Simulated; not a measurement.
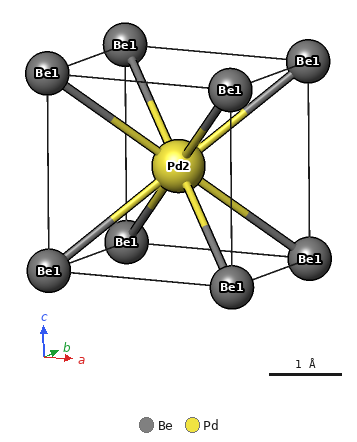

Figure 1. The structure (ball-and-stick view of the cell of the calculation, seen slightly off an axis; atoms are numbered from 1 in the order of the input).

Field-gradient calculation, with input and output: BePd

The run: field-gradient calculation of BePd (R-3m, 2 atoms in the cell). Method and program: DFT, LDA, all-electron PAW with datasets made for the crystal, scalar-relativistic, no spin polarisation.

The structure derives from an entry of the Crystallography Open Database. It belongs to a series of runs on one base structure; here: equal xy, yz and zx shear strains of -2 %, crystal datasets. Figures and captions count atoms from 1; the log counts them from 0 in places.

The input:
```yaml
crystal:
  lattice:
    - [2.813, -0.02813, -0.02813]
    - [-0.02813, 2.813, -0.02813]
    - [-0.02813, -0.02813, 2.813]
  atoms:
    - { symbol: Be, position: [0.0, 0.0, 0.0] }
    - { symbol: Pd, position: [0.5, 0.5, 0.5] }
kpoints:
  mp_grid: { grid: [12, 12, 12] }
scf:
  occupations: { method: fermi_dirac, width: 0.08 }
hamiltonian:
  xc: lda
  pseudopotentials: { kind: all_electron, datasets: crystal }
output:
  forces: true
  stress: true
  eigenvalues: true
  efg: { contact_densities: true }
```

Hardware: 1 thread of Arm Neoverse V1, 24 GiB of memory available, shared host.

Launched with:
```bash
dft run input.yaml --threads 1 --pin off --max-ram 3072MiB --backend cpu --events-out ev --progress --plain --runs-dir out
```

Log:
```
hamiltonian.pseudopotentials.datasets: crystal makes datasets for this crystal and solves the spheres of its atoms anew in each pass: cutoff 280.0 eV, the density's 1120.0 eV; recipe 7cb63cf718f2.33, for an error of 0.50 meV an atom under PBE, 1.0 meV for the cell; an energy difference from a run of another recipe may be off by several times the error for the cell, under r2SCAN by more, where some 0.1 meV an atom stays at smaller errors; Be in spheres of 1.011 Å, 2 of its electrons in bands; Pd in spheres of 1.376 Å, 10 of its electrons in bands, 8 on its site; only band paths and densities of states list, in semicore columns, the levels of the semicore shells that are solved separately: 4s of Pd, 4p of Pd
Pd: output.efg is read without spin–orbit coupling, which moves field gradients at and beside such atoms by some per cent and up to a factor of two; PAW files take it under magnetization.noncollinear and magnetization.spin_orbit
Engine: dft, aarch64-unknown-linux-gnu
Pseudopotentials: kind: all_electron
Pseudopotential: Be, paw, valence charge 2, recommended cutoff 280 eV (normal), crystal/all_electron/lda/scalar/gaussian/Be, Koelling and Harmon's equation, gaussian nucleus
Pseudopotential: Pd, paw, valence charge 18, recommended cutoff 280 eV (normal), crystal/all_electron/lda/scalar/gaussian/Pd, Koelling and Harmon's equation, gaussian nucleus
Functional definition: SPW92
  exchange = slater_x
  correlation = pw_c
Crystal: 2 atoms, lattice volume = 22.252 Å³
Basis set: ecut = 280 eV, 251 PW (Γ)
Bands: 10, of which v1, the nominal top of the filled ones, is band 6 counted from 1 (5 counted from 0)
Symmetry: 12 space group operations
Space group: R-3m (ITA 166), of the structure as read, at distance tolerance 2.8e-5 Å
k-points: 189 of 1728
Non-local potential: Be, projectors of the file, l = 0: 1, l = 1: 1
Non-local potential: Pd, projectors of the file, l = 0: 1, l = 1: 1, l = 2: 2
PAW form: soft (Blöchl's): semilocal exchange-correlation on the pseudo side does not see the compensation charge
PAW one-centre angular grid: Be, 110 points (default); XC on its mesh's 1997 points in the sphere
PAW one-centre angular grid: Pd, 590 points (default); XC on its mesh's 1877 points in the sphere
Initial density: superposition of atomic densities (neutral atoms: chi_scale 0, normalization atom)
Initial wavefunctions: pseudopotential atomic-orbital guess
Functional: x = slater, c = lda
iter 1 solved again at ethr=4.39e-2 eV; its pass at ethr=1.00e-1 eV (dr2=5.27e0 eV) is discarded
SCF iter   1: F=—  HF=-137578.334230 eV  |F-HF|=—  |Δ(HF+E_count)|=         —  Δρ=1.47e-1  dr2=5.49e0  ethr=4.39e-2  ⟨swp⟩=2.1  Hψ=11597  notcnv=0
preconditioner: auto → none  [metal: Δε(μ)=0.014 eV  Ē_g=10.038 eV  σ=0.080 eV  W_gap=0.04  n_scr=6 (ndim 8)  ℏωp=27.3 eV  f_vac=0.002  D(μ)=0.63/eV (n_scr^D=6)  sad-step TF]
iter 2 solved again at ethr=1.94e-3 eV; its pass at ethr=4.39e-2 eV (dr2=2.33e-1 eV) is discarded
SCF iter   2: F=—  HF=-137577.349784 eV  |F-HF|=—  |Δ(HF+E_count)|=   9.84e-1  Δρ=2.96e-2  dr2=2.29e-1  ethr=1.94e-3  ⟨swp⟩=2.3  Hψ=7644  notcnv=0  defer=6
SCF iter   3: F=—  HF=-137577.184134 eV  |F-HF|=—  |Δ(HF+E_count)|=   1.66e-1  Δρ=5.22e-3  dr2=2.56e-3  ethr=1.91e-3  ⟨swp⟩=2.1  Hψ=3794  notcnv=0  defer=1
SCF iter   4: F=—  HF=-137577.218462 eV  |F-HF|=—  |Δ(HF+E_count)|=   3.43e-2  Δρ=1.28e-2  dr2=4.05e-2  ethr=2.14e-5  ⟨swp⟩=3.0  Hψ=6134  notcnv=0  defer=1
SCF iter   5: F=—  HF=-137577.216343 eV  |F-HF|=—  |Δ(HF+E_count)|=   2.12e-3  Δρ=2.33e-3  dr2=1.41e-3  ethr=2.14e-5  ⟨swp⟩=3.1  Hψ=4952  notcnv=0
SCF iter   6: F=—  HF=-137577.217156 eV  |F-HF|=—  |Δ(HF+E_count)|=   8.12e-4  Δρ=5.04e-4  dr2=6.66e-5  ethr=1.18e-5  ⟨swp⟩=2.0  Hψ=4390  notcnv=0
SCF iter   7: F=—  HF=-137577.217147 eV  |F-HF|=—  |Δ(HF+E_count)|=   8.36e-6  Δρ=1.49e-4  dr2=5.13e-6  ethr=5.55e-7  ⟨swp⟩=2.0  Hψ=3074  notcnv=0
SCF iter   8: F=—  HF=-137577.217147 eV  |F-HF|=—  |Δ(HF+E_count)|=   2.84e-7  Δρ=3.65e-5  dr2=3.28e-7  ethr=4.28e-8  ⟨swp⟩=2.1  Hψ=3086  notcnv=0
SCF iter   9: F=-137577.217147 eV  HF=-137577.217147 eV  |F-HF|=8.73e-11  |Δ(HF+E_count)|=   4.89e-8  Δρ=1.44e-6  dr2=2.15e-10  ethr=2.74e-9  ⟨swp⟩=2.1  Hψ=3094  notcnv=0
SCF 1 converged in 9 iterations: F = -137577.217154 eV  dr2 = 2.15e-10
  Residual-converged pass: ⟨swp⟩=3.0  Hψ=4170  notcnv=0  max |occ|·‖R‖ = 5.2e-6 eV (tolerance 5.3e-6 eV)  dr2=1.24e-10  dr2_onsite=1.42e-10  max |Δocc| = 7.2e-10
  greatest PAW one-centre occupation: 0.849 electrons in one spin orbital (limit 2), on the Pd atom at site 1 (counted from 0), in its partial waves of l = 2
SCF converged after 9 iterations
Free energy (F): -137577.217154 eV
Harris-Foulkes:  -137577.217154 eV  (|F-HF|=8.73e-11)
Internal energy: -137577.200488 eV  (E = F + TS)
E sigma→0 (E₀):  -137577.208821 eV
Entropy (-TS):   -0.016666 eV (-8.333 meV/atom)
Past the cutoff: the bands carry plane waves up to 1.75 times it, of which those up to 1.5 times it add -0.000363 eV an atom, each by itself; the spheres take 0.000177 eV an atom off the energy for waves past 1.75 times it
By the cutoff:   a pressure is off by up to 0.008 GPa (1.2 times the spheres' own share and the shells' term, over an atom's volume, and 0.004 GPa: a bound that held against runs at twice the plane waves)
Past the cutoffs: a stress includes 0.0039 GPa for waves and charges beyond them, in addition to the slope of what the spheres take
In the spheres:  the bands' charges fall short by 3.8e-7 e at most (sound up to 1e-3), those of shells solved beside the bands by 3.9e-7 e (sound up to 5e-4)
Fermi energy:    17.930068 eV
--- Per-component energies (eV) ---
  E_band       = 164.371538
  E_kinetic    = 161.259095
  E_local      = -1683.028033  (includes V_loc(G=0)·N_el)
  E_nonlocal   = 208.382325
  E_hartree    = 896.829394
  E_xc         = -82.726088
  E_vxc        = -96.525131  (∫ρ·V_xc dr)
  E_paw        = -139319.765420  (= ΣΔE_a)
  E_vpaw       = -4991.245699  (= ΣTr[D̂ρ^β])
  E_ewald      = -2530.022409
  E_smearing   = -0.016666  (= −TS)
  E_closure    = 4771.870648  (closes the sum)
  Σ components = -137577.217154   (vs F -137577.217154, Δ=0.00e0)
  The terms above E_closure are by the made datasets' own strengths, without shells solved beside the bands.
--- Forces (eV/Å), atoms counted from 1 ---
  atom   1  Be    -0.00000000     0.00000000    -0.00000000
  atom   2  Pd    -0.00000000     0.00000000    -0.00000000
  max |Σ_I F_I| component: 2.18e-29 eV/Å
--- Stress (GPa, compression-positive) ---
       -7.836640       1.501527       1.501527
        1.501527      -7.836640       1.501527
        1.501527       1.501527      -7.836640
  P = ⅓ Tr σ = -7.8366 GPa (-78.366 kbar)
  It holds what live shells' own plane waves past their cutoff add
--- PAW observables at the nuclei: V_zz in 10²¹ V/m², potentials from the cell's mean, atoms counted from 1 ---
  atom   1  Be V_zz =    -0.040186   η = 0.0000   by run symmetry: allowed
            electrostatic potential = -249.635298 V   contact ρ = 232.479400 e/Å³
  atom   2  Pd V_zz =    +0.921421   η = 0.0000   by run symmetry: allowed
            electrostatic potential = -7247.112213 V   contact ρ = 862101.291006 e/Å³
--- Band table (eV; the first three rows and the last of 189) ---
  k-point 0: bands = ["8.2840", "12.3266", "12.3266", "15.5401", "15.6386", "15.6386", "23.1156", "23.2828"]
  k-point 1: bands = ["8.4175", "12.3567", "12.3964", "15.4235", "15.5097", "15.6268", "22.7232", "23.4448"]
  k-point 2: bands = ["8.7997", "12.4401", "12.5908", "15.0865", "15.1851", "15.6448", "21.5737", "24.1580"]
  k-point 188: bands = ["11.5235", "11.5235", "11.5597", "16.7216", "16.7216", "22.6306", "23.3150", "23.3150"]
```

Summary:

```csv
quantity,value
outcome,converged
space group (tolerance 0.01 Å),R-3m (166)
electrons in bands (core shells apart),12
free energy,−137577.2172 eV
Fermi energy,17.930 eV
pressure,−7.84 GPa
field gradient V_zz (10²¹ V/m²),"Be −0.0402, Pd 0.92"
largest force (length of the vector),under 0.001 eV/Å
wall time,11 s
peak memory,0.48 GiB
```

Remarks:

The program warns: the field gradients leave out spin–orbit coupling. The cell is under a tension of 7.8 GPa at this level, so it is not at its equilibrium volume.
